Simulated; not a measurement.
**PW: one candidate structure**

Where does PW go from the start given, caesium chloride type (Pm-3m, No. 221)?

Method: DFT PBE, scalar-relativistic, plane waves, PAW.

### Step 1. The starting structure

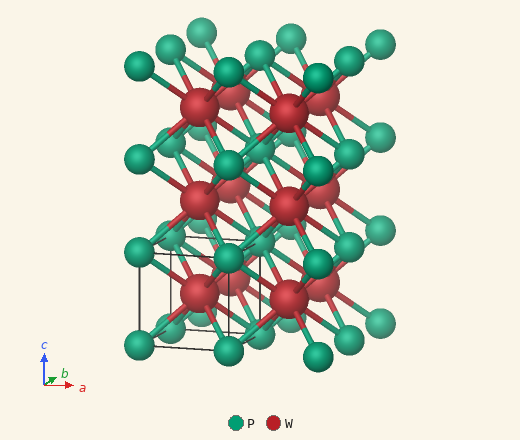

Start, viewed slightly off an axis; phosphorus teal, tungsten red. 2×2×3 cells are drawn. Atoms on the faces are drawn again on the opposite ones.

Coordinates:

```cif
data_structure
_symmetry_space_group_name_H-M 'Pm-3m'
_symmetry_Int_Tables_number 221
_cell_length_a 3.0792
_cell_length_b 3.0792
_cell_length_c 3.0792
_cell_angle_alpha 90.000
_cell_angle_beta 90.000
_cell_angle_gamma 90.000
_cell_volume 29.19
loop_
_atom_site_label
_atom_site_type_symbol
_atom_site_symmetry_multiplicity
_atom_site_Wyckoff_symbol
_atom_site_fract_x
_atom_site_fract_y
_atom_site_fract_z
_atom_site_occupancy
P1 P 1 a 0.00000 0.00000 0.00000 1
W1 W 1 b 0.50000 0.50000 0.50000 1
```

This is candidate A: caesium chloride type (Pm-3m, No. 221).

### Step 2. Probe: one point at the start (candidate A)

Input file input.yaml:

```yaml
crystal:
  lattice:
    - [3.0791555433, 0.0, 0.0]
    - [0.0, 3.0791555433, 0.0]
    - [0.0, 0.0, 3.0791555433]
  atoms:
    - { symbol: P, position: [0.0, 0.0, 0.0] }
    - { symbol: W, position: [0.5, 0.5, 0.5] }
basis:
  ecutwfc: 420
kpoints:
  mp_grid: { grid: [6, 6, 6] }
hamiltonian:
  xc: pbe
scf:
  occupations: { method: gaussian, width: 0.1 }
  lower_state_search: "off"
output:
  forces: true
  stress: true
  eigenvalues: true
```

The program printed, shortened:

```text
[...]
SCF converged after 6 iterations
Free energy (F): -11140.604842 eV
[...]
E sigma→0 (E₀):  -11140.596550 eV
Entropy (-TS):   -0.016584 eV (-8.292 meV/atom)
Fermi energy:    17.780857 eV
[...]
--- Forces (eV/Å), atoms counted from 1 ---
  atom   1  P     -0.00000000     0.00000000     0.00000000
  atom   2  W     -0.00000000     0.00000000     0.00000000
[...]
--- Stress (GPa, compression-positive) ---
      -13.564700       0.000000       0.000000
        0.000000     -13.564700       0.000000
        0.000000       0.000000     -13.564700
  P = ⅓ Tr σ = -13.5647 GPa (-135.647 kbar)
--- Band table (eV; the first three rows and the last of 20) ---
  k-point 0: bands = ["-56.2062", "-20.3216", "-20.3216", "-20.3216", "3.5266", "14.0994", "14.0994", "17.8391", "17.8391", "17.8391", "19.3229", "19.3229", "19.3229", "22.8616"]
[...]
```

It took 0.74 s on 1 thread of an x86-64 CPU, shared host; peak memory 0.3 GiB.

Read-out: pressure -13.6 GPa, largest force 0.00 eV/Å, gap on this mesh none (metal). With stress or forces this large, a rough relaxation on a coarse mesh goes ahead of the careful one.

### Step 3. Rough relaxation on the coarse mesh (candidate A)

input.yaml, as its differences from that of step 2:

```diff
@@ -21 +21,6 @@
   eigenvalues: true
+relax:
+  adjacent_minimum: "off"
+  f_tol: 0.04
+  max_steps: 70
+  cell: { stress_tol: 0.4 }
```

The program printed:

```text
Warning: RAYON_NUM_THREADS=1 ignored (pool sized by the plan → 1); use --threads N
Engine: dft, x86_64-unknown-linux-gnu
Pseudopotentials: kind: paw
Pseudopotential: P, paw, valence charge 5, recommended cutoff 420 eV (normal), P.paw
Pseudopotential: W, paw, valence charge 14, recommended cutoff 420 eV (normal), W.paw
Functional definition: PBE
  parameter kappa = 0.804
  parameter beta = 0.06672455060314922
  exchange = pbe_x(kappa = kappa, mu = beta*pi^2/3)
  correlation = pbe_c(beta = beta)
Crystal: 2 atoms, lattice volume = 29.194 Å³
Basis set: ecut = 420 eV, 587 PW (Γ), exchange–correlation on 48×48×48 points (8 copies of the dense FFT grid, shifted against one another)
Bands: 14, of which v1, the nominal top of the filled ones, is band 10 counted from 1 (9 counted from 0)
Symmetry: 48 space group operations
Space group: Pm-3m (ITA 221), of the structure as read, at distance tolerance 3.1e-5 Å
k-points: 20 of 216
Non-local potential: P, projectors of the file, l = 0: 2, l = 1: 2, l = 2: 2
Non-local potential: W, projectors of the file, l = 0: 3, l = 1: 2, l = 2: 2, l = 3: 1
PAW form: soft (Blöchl's): semilocal exchange-correlation on the pseudo side does not see the compensation charge
PAW one-centre angular grid: P, 110 points (default); XC on 64 Gauss nodes
PAW one-centre angular grid: W, 590 points (default); XC on 64 Gauss nodes
Initial density: superposition of atomic densities (neutral atoms: chi_scale 0, normalization atom), corrected by the library's trained network
Initial wavefunctions: pseudopotential atomic-orbital guess
Functional: x = pbe(κ = 0.804, μ = 0.2195149727645171), c = pbe(β = 0.06672455060314922)
SCF iter   1: F=—  HF=-11140.609101 eV  |F-HF|=—  |Δ(HF+E_count)|=         —  Δρ=7.22e-3  dr2=2.48e-2  ethr=1.77e-3  ⟨swp⟩=5.1  Hψ=1589  notcnv=0
preconditioner: auto → none  [metal: Δε(μ)=0.074 eV  Ē_g=8.608 eV  σ=0.100 eV  W_gap=0.40  n_scr=6 (ndim 8)  ℏωp=22.8 eV  f_vac=0.000  D(μ)=3.45/eV (n_scr^D=56)  sad-step TF]
SCF iter   2: F=—  HF=-11140.607759 eV  |F-HF|=—  |Δ(HF+E_count)|=   1.34e-3  Δρ=5.25e-3  dr2=1.49e-2  ethr=1.31e-4  ⟨swp⟩=1.0  Hψ=440  notcnv=0
SCF iter   3: F=—  HF=-11140.604884 eV  |F-HF|=—  |Δ(HF+E_count)|=   2.88e-3  Δρ=8.64e-4  dr2=3.23e-4  ethr=7.84e-5  ⟨swp⟩=1.9  Hψ=341  notcnv=0
SCF iter   4: F=—  HF=-11140.604843 eV  |F-HF|=—  |Δ(HF+E_count)|=   4.11e-5  Δρ=1.08e-4  dr2=3.62e-6  ethr=1.70e-6  ⟨swp⟩=2.1  Hψ=351  notcnv=0
SCF iter   5: F=—  HF=-11140.604842 eV  |F-HF|=—  |Δ(HF+E_count)|=   1.37e-6  Δρ=1.41e-5  dr2=1.93e-8  ethr=1.90e-8  ⟨swp⟩=2.9  Hψ=443  notcnv=0
SCF iter   6: F=-11140.604842 eV  HF=-11140.604842 eV  |F-HF|=2.82e-10  |Δ(HF+E_count)|=   1.49e-8  Δρ=1.64e-6  dr2=2.95e-10  ethr=1.02e-10  ⟨swp⟩=3.7  Hψ=1134  notcnv=0
SCF 1 converged in 6 iterations: F = -11140.604842 eV  dr2 = 2.95e-10
relax step   1: F+E_penalty+E_count = -11140.60484193 eV  Δ(F+E_penalty+E_count) = +0.000e0 eV  max|allowed force component| = 2.748e-29 eV/Å  Δτ_max = 0.0000 Å  P = -13.565 GPa  Ω = 29.194 Å³  (6 SCF iters, dr2 threshold 1.00e-7 eV, accepted)
Crystal: 2 atoms, lattice volume = 25.904 Å³
Basis set: ecut = 420 eV, 485 PW (Γ), exchange–correlation on 48×48×48 points (8 copies of the dense FFT grid, shifted against one another)
Initial density: handed on by an earlier stage of this run
Initial wavefunctions: those handed on with the density
iter 1 solved again at ethr=1.46e-5 eV; its pass at ethr=3.10e-3 eV (dr2=2.77e-3 eV) is discarded
SCF iter   1: F=—  HF=-11140.606494 eV  |F-HF|=—  |Δ(HF+E_count)|=         —  Δρ=4.33e-3  dr2=2.75e-3  ethr=1.46e-5  ⟨swp⟩=1.7  Hψ=2054  notcnv=0
preconditioner: auto → none  [metal: Δε(μ)=0.056 eV  Ē_g=9.606 eV  σ=0.100 eV  W_gap=0.30  n_scr=6 (ndim 8)  ℏωp=24.2 eV  f_vac=0.000  D(μ)=2.66/eV (n_scr^D=32)]
SCF iter   2: F=—  HF=-11140.606031 eV  |F-HF|=—  |Δ(HF+E_count)|=   4.63e-4  Δρ=1.96e-3  dr2=4.55e-4  ethr=1.45e-5  ⟨swp⟩=1.1  Hψ=282  notcnv=0
SCF iter   3: F=—  HF=-11140.605976 eV  |F-HF|=—  |Δ(HF+E_count)|=   5.49e-5  Δρ=1.90e-4  dr2=4.40e-6  ethr=2.39e-6  ⟨swp⟩=1.3  Hψ=303  notcnv=0
SCF iter   4: F=—  HF=-11140.605984 eV  |F-HF|=—  |Δ(HF+E_count)|=   7.80e-6  Δρ=2.21e-5  dr2=7.96e-8  ethr=2.32e-8  ⟨swp⟩=2.5  Hψ=412  notcnv=0
iter 5 did not close the SCF: its close was put off for the readings that it lacked (scf_convergence_deferred on its scf_iter line)
SCF iter   5: F=-11140.605984 eV  HF=-11140.605984 eV  |F-HF|=4.04e-10  |Δ(HF+E_count)|=   1.02e-8  Δρ=1.87e-6  dr2=5.95e-10  ethr=4.19e-10  ⟨swp⟩=2.1  Hψ=401  notcnv=0
SCF iter   6: F=-11140.605984 eV  HF=-11140.605984 eV  |F-HF|=1.46e-11  |Δ(HF+E_count)|=  1.38e-10  Δρ=3.79e-7  dr2=2.96e-11  ethr=3.13e-12  ⟨swp⟩=1.0  Hψ=822  notcnv=0
SCF 2 converged in 6 iterations: F = -11140.605984 eV  dr2 = 2.96e-11
relax step   2: F+E_penalty+E_count = -11140.60598382 eV  Δ(F+E_penalty+E_count) = -1.142e-3 eV  max|allowed force component| = 1.413e-30 eV/Å  Δτ_max = 0.0000 Å  P = +16.788 GPa  Ω = 25.904 Å³  energy of the carried Pulay correction = +1.006e-3 eV  (6 SCF iters, dr2 threshold 2.00e-7 eV, accepted)
Crystal: 2 atoms, lattice volume = 27.626 Å³
Basis set: ecut = 420 eV, 515 PW (Γ), exchange–correlation on 48×48×48 points (8 copies of the dense FFT grid, shifted against one another)
iter 1 solved again at ethr=6.03e-6 eV; its pass at ethr=3.10e-3 eV (dr2=1.15e-3 eV) is discarded
SCF iter   1: F=—  HF=-11140.682390 eV  |F-HF|=—  |Δ(HF+E_count)|=         —  Δρ=2.51e-3  dr2=1.12e-3  ethr=6.03e-6  ⟨swp⟩=1.4  Hψ=1998  notcnv=0
preconditioner: auto → none  [metal: Δε(μ)=0.084 eV  Ē_g=9.057 eV  σ=0.100 eV  W_gap=0.44  n_scr=6 (ndim 8)  ℏωp=23.4 eV  f_vac=0.000  D(μ)=2.91/eV (n_scr^D=32)]
SCF iter   2: F=—  HF=-11140.682201 eV  |F-HF|=—  |Δ(HF+E_count)|=   1.88e-4  Δρ=1.13e-3  dr2=1.79e-4  ethr=5.89e-6  ⟨swp⟩=1.2  Hψ=303  notcnv=0
SCF iter   3: F=—  HF=-11140.682181 eV  |F-HF|=—  |Δ(HF+E_count)|=   2.04e-5  Δρ=1.05e-4  dr2=1.35e-6  ethr=9.40e-7  ⟨swp⟩=1.8  Hψ=365  notcnv=0
iter 4 did not close the SCF: its close was put off for the readings that it lacked (scf_convergence_deferred on its scf_iter line)
SCF iter   4: F=-11140.682181 eV  HF=-11140.682181 eV  |F-HF|=2.32e-8  |Δ(HF+E_count)|=   2.91e-7  Δρ=1.25e-5  dr2=3.63e-8  ethr=7.10e-9  ⟨swp⟩=2.1  Hψ=395  notcnv=0
iter 5 did not close the SCF: its close was put off for the readings that it lacked (scf_convergence_deferred on its scf_iter line)
SCF iter   5: F=-11140.682181 eV  HF=-11140.682181 eV  |F-HF|=1.82e-11  |Δ(HF+E_count)|=   5.73e-9  Δρ=7.05e-7  dr2=4.66e-11  ethr=1.91e-10  ⟨swp⟩=2.1  Hψ=375  notcnv=0
SCF iter   6: F=-11140.682181 eV  HF=-11140.682181 eV  |F-HF|=5.46e-12  |Δ(HF+E_count)|=  2.55e-11  Δρ=1.30e-7  dr2=1.97e-12  ethr=1.00e-12  ⟨swp⟩=1.1  Hψ=681  notcnv=0
SCF 3 converged in 6 iterations: F = -11140.682181 eV  dr2 = 1.97e-12
relax step   3: F+E_penalty+E_count = -11140.68218115 eV  Δ(F+E_penalty+E_count) = -7.620e-2 eV  max|allowed force component| = 1.660e-30 eV/Å  Δτ_max = 0.0000 Å  P = -1.511 GPa  Ω = 27.626 Å³  energy of the carried Pulay correction = +4.648e-4 eV  (6 SCF iters, dr2 threshold 2.00e-7 eV, accepted)
Crystal: 2 atoms, lattice volume = 27.475 Å³
iter 1 solved again at ethr=6.21e-8 eV; its pass at ethr=3.10e-3 eV (dr2=1.18e-5 eV) is discarded
SCF iter   1: F=—  HF=-11140.683005 eV  |F-HF|=—  |Δ(HF+E_count)|=         —  Δρ=1.91e-4  dr2=5.28e-6  ethr=6.21e-8  ⟨swp⟩=2.4  Hψ=1736  notcnv=0
preconditioner: auto → none  [metal: Δε(μ)=0.085 eV  Ē_g=9.098 eV  σ=0.100 eV  W_gap=0.44  n_scr=6 (ndim 8)  ℏωp=23.5 eV  f_vac=0.000  D(μ)=2.85/eV (n_scr^D=32)]
SCF iter   2: F=—  HF=-11140.683007 eV  |F-HF|=—  |Δ(HF+E_count)|=   2.06e-6  Δρ=8.85e-5  dr2=9.28e-7  ethr=2.78e-8  ⟨swp⟩=1.2  Hψ=330  notcnv=0
iter 3 did not close the SCF: its close was put off for the readings that it lacked (scf_convergence_deferred on its scf_iter line)
SCF iter   3: F=-11140.683007 eV  HF=-11140.683007 eV  |F-HF|=4.77e-10  |Δ(HF+E_count)|=   6.51e-8  Δρ=7.80e-6  dr2=6.94e-9  ethr=4.88e-9  ⟨swp⟩=1.3  Hψ=338  notcnv=0
iter 4 did not close the SCF: its close was put off for the readings that it lacked (scf_convergence_deferred on its scf_iter line)
SCF iter   4: F=-11140.683007 eV  HF=-11140.683007 eV  |F-HF|=1.64e-10  |Δ(HF+E_count)|=  3.62e-10  Δρ=9.37e-7  dr2=2.34e-10  ethr=3.65e-11  ⟨swp⟩=2.5  Hψ=412  notcnv=0
iter 5 did not close the SCF: its close was put off for the readings that it lacked (scf_convergence_deferred on its scf_iter line)
SCF iter   5: F=-11140.683007 eV  HF=-11140.683007 eV  |F-HF|=1.82e-12  |Δ(HF+E_count)|=  4.73e-11  Δρ=8.13e-8  dr2=8.64e-13  ethr=1.23e-12  ⟨swp⟩=2.4  Hψ=372  notcnv=0
SCF iter   6: F=-11140.683007 eV  HF=-11140.683007 eV  |F-HF|=0.00e0  |Δ(HF+E_count)|=  1.82e-12  Δρ=1.95e-8  dr2=4.64e-14  ethr=1.00e-12  ⟨swp⟩=1.0  Hψ=640  notcnv=0
SCF 4 converged in 6 iterations: F = -11140.683007 eV  dr2 = 4.64e-14
relax step   4: F+E_penalty+E_count = -11140.68300699 eV  Δ(F+E_penalty+E_count) = -8.258e-4 eV  max|allowed force component| = 4.257e-30 eV/Å  Δτ_max = 0.0000 Å  P = -0.139 GPa  Ω = 27.475 Å³  energy of the carried Pulay correction = +5.108e-4 eV  (6 SCF iters, dr2 threshold 2.00e-7 eV, accepted)
Initial wavefunctions: pseudopotential atomic-orbital guess (no wavefunctions were taken with the density)
iter 1 solved again at ethr=4.55e-9 eV; its pass at ethr=3.10e-3 eV (dr2=8.65e-7 eV) is discarded
SCF iter   1: F=—  HF=-11140.682538 eV  |F-HF|=—  |Δ(HF+E_count)|=         —  Δρ=1.22e-4  dr2=5.68e-7  ethr=4.55e-9  ⟨swp⟩=3.5  Hψ=2479  notcnv=0
SCF iter   2: F=—  HF=-11140.682541 eV  |F-HF|=—  |Δ(HF+E_count)|=   3.02e-6  Δρ=5.98e-5  dr2=1.24e-7  ethr=2.99e-9  ⟨swp⟩=1.1  Hψ=298  notcnv=0
SCF iter   3: F=—  HF=-11140.682541 eV  |F-HF|=—  |Δ(HF+E_count)|=   8.20e-8  Δρ=3.75e-6  dr2=1.73e-9  ethr=6.53e-10  ⟨swp⟩=2.1  Hψ=467  notcnv=0
iter 4 did not close the SCF: its close was put off for the readings that it lacked (scf_convergence_deferred on its scf_iter line)
SCF iter   4: F=-11140.682541 eV  HF=-11140.682541 eV  |F-HF|=3.09e-11  |Δ(HF+E_count)|=  2.31e-10  Δρ=8.08e-7  dr2=8.37e-11  ethr=9.13e-12  ⟨swp⟩=2.1  Hψ=427  notcnv=0
iter 5 did not close the SCF: its close was put off for the readings that it lacked (scf_convergence_deferred on its scf_iter line)
SCF iter   5: F=-11140.682541 eV  HF=-11140.682541 eV  |F-HF|=1.82e-12  |Δ(HF+E_count)|=  1.82e-12  Δρ=3.68e-8  dr2=1.26e-13  ethr=1.00e-12  ⟨swp⟩=1.0  Hψ=280  notcnv=0
SCF iter   6: F=-11140.682541 eV  HF=-11140.682541 eV  |F-HF|=5.46e-12  |Δ(HF+E_count)|=  5.46e-12  Δρ=5.29e-9  dr2=4.17e-15  ethr=1.00e-12  ⟨swp⟩=1.4  Hψ=648  notcnv=0
SCF 5 converged in 6 iterations: F = -11140.682541 eV  dr2 = 4.17e-15
relax step   5: F+E_penalty+E_count = -11140.68254138 eV  Δ(F+E_penalty+E_count) = +4.656e-4 eV  max|allowed force component| = 1.726e-30 eV/Å  Δτ_max = 0.0000 Å  P = -0.148 GPa  Ω = 27.475 Å³  stress off target by 1.48e-1 GPa  SCF on the basis re-selected at this cell (its energy is not comparable with the rows above)  (6 SCF iters)
basis re-selected at this cell: Δ(F+E_penalty+E_count) = +4.656e-4 eV, ΔP = -0.009 GPa vs the last step (what re-selecting the basis moved, of the pressure what is left beyond the Pulay correction that the steps carried, after the strain that the cell walked since its last selection, with what the two solves' SCF thresholds leave and, on support functions, any second-order correction that the steps lacked; it is no measure of the basis error at this ecutwfc). This SCF's stress stands 1.48e-1 GPa from its target on what of the cell is left free (relax.cell.stress_tol is 4.00e-1 GPa) and its largest allowed force component is 1.73e-30 eV/Å (relax.f_tol is 4.00e-2 eV/Å): within both
SCF converged after 6 iterations
Free energy (F): -11140.682541 eV
Harris-Foulkes:  -11140.682541 eV  (|F-HF|=5.46e-12)
Internal energy: -11140.668289 eV  (E = F + TS)
E sigma→0 (E₀):  -11140.675415 eV
Entropy (-TS):   -0.014252 eV (-7.126 meV/atom)
Fermi energy:    19.058714 eV
--- Per-component energies (eV) ---
  E_band       = -68.502239
  E_kinetic    = 526.306650
  E_local      = -755.270778  (includes V_loc(G=0)·N_el)
  E_nonlocal   = 34.060278
  E_hartree    = 281.104477
  E_xc         = -330.833829
  E_vxc        = -302.907703  (∫ρ·V_xc dr)
  E_paw        = -9132.016953  (= ΣΔE_a)
  E_vpaw       = -132.899581  (= ΣTr[D̂ρ^β])
  E_aug_tail   = -0.000059  (compensation charges beyond the density's cutoff)
  E_ewald      = -1764.018076
  E_smearing   = -0.014252  (= −TS)
  E_closure    = -0.000000  (closes the sum)
  Σ components = -11140.682541   (vs F -11140.682541, Δ=0.00e0)
--- Forces (eV/Å), atoms counted from 1 ---
  atom   1  P      0.00000000     0.00000000     0.00000000
  atom   2  W      0.00000000    -0.00000000     0.00000000
  max |Σ_I F_I| component: 3.42e-30 eV/Å
--- Stress (GPa, compression-positive) ---
       -0.148357      -0.000000       0.000000
       -0.000000      -0.148357      -0.000000
        0.000000      -0.000000      -0.148357
  P = ⅓ Tr σ = -0.1484 GPa (-1.484 kbar)
--- Band table (eV; the first three rows and the last of 20) ---
  k-point 0: bands = ["-54.7680", "-18.8945", "-18.8945", "-18.8945", "4.3332", "15.0568", "15.0568", "19.2114", "19.2114", "19.2114", "20.7563", "20.7563", "20.7563", "25.0239"]
  k-point 1: bands = ["-54.7636", "-18.9965", "-18.8853", "-18.8853", "4.8459", "14.3548", "15.3214", "17.9528", "17.9528", "18.8868", "20.8993", "22.2538", "22.2538", "26.4015"]
  k-point 2: bands = ["-54.7548", "-19.1957", "-18.8668", "-18.8668", "6.2332", "11.9146", "15.9529", "16.6925", "16.6925", "20.7059", "21.2086", "24.4318", "24.4318", "25.1103"]
  k-point 19: bands = ["-54.7158", "-19.1827", "-19.1827", "-19.1827", "11.1015", "11.8216", "11.8216", "11.8216", "22.1063", "22.1063", "22.1063", "23.3449", "23.3449", "26.8395"]
--- Relaxed structure (4 steps of the walk, 4 accepted, 1 SCFs on fresh bases) ---
  F+E_penalty+E_count = -11140.68254138 eV   max|allowed force component| = 1.726e-30 eV/Å   (the final SCF, on the basis selected at the relaxed cell)
  cell:  # Å, volume = 27.4753 Å³
    - [3.0175020478663326, -1.8216087390662603e-33, -9.30866139787164e-34]
    - [-2.3030912251630693e-33, 3.0175020478663326, 2.5679065925163143e-34]
    - [-8.024708101613482e-34, 2.5679065925163143e-34, 3.0175020478663326]
  atoms:
    - { symbol: P, position: [7.407093234511735e-49, 2.5184116997339898e-48, -2.6061392445936807e-36] }
    - { symbol: W, position: [0.5, 0.5, 0.5] }
```

It took 3.2 s on 1 thread of an x86-64 CPU, shared host; peak memory 0.32 GiB.

Relaxation path:

| step | E - E(step 1) (eV/cell) | largest force component (eV/Å) | pressure (GPa) | volume (Å³) |
| --- | --- | --- | --- | --- |
| 1 | 0.0000 | 0.0000 | -13.56 | 29.19 |
| 2 | -0.0011 | 0.0000 | 16.79 | 25.90 |
| 3 | -0.0773 | 0.0000 | -1.51 | 27.63 |
| 4 | -0.0782 | 0.0000 | -0.14 | 27.48 |
| 5 | -0.0777 | 0.0000 | -0.15 | 27.48 |

Step 1 is the start. Step 5 repeats the geometry before it on a plane-wave basis chosen anew for that cell, so its energy need not be comparable with the rows above.

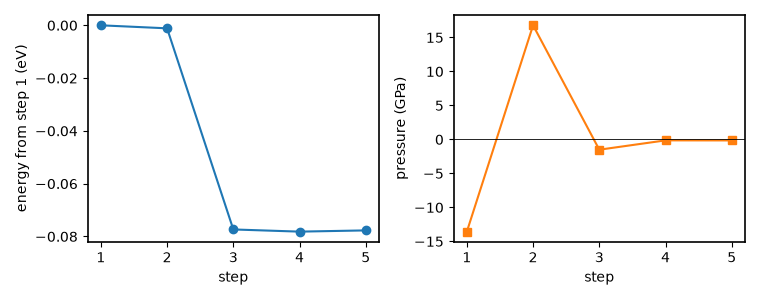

Energy and pressure along the relaxation.

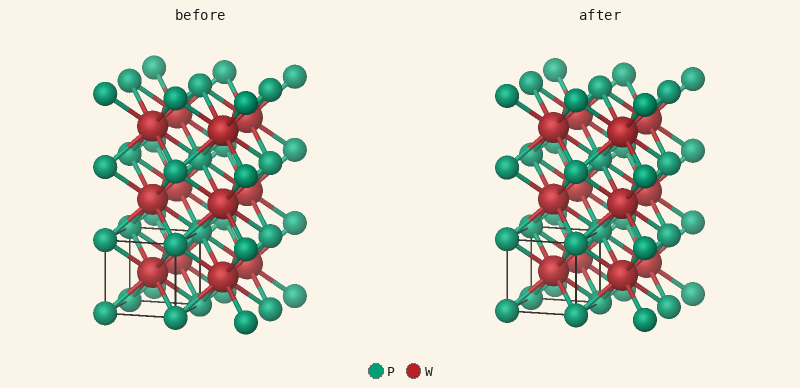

Before and after, at one scale.

|  | before | after | change |
| --- | --- | --- | --- |
| a (Å) | 3.079 | 3.018 | -2.0 % |
| b (Å) | 3.079 | 3.018 | -2.0 % |
| c (Å) | 3.079 | 3.018 | -2.0 % |
| volume (Å³/atom) | 14.60 | 13.74 | -5.9 % |
| shortest distance (Å) | 2.667 | 2.613 | -2.0 % |
| space group (0.01 Å) | Pm-3m | Pm-3m | same |

Forces and stress were held to the start's 48 operations: a distortion of lower symmetry was not tested.

(Part 1 of 2 ends here.)
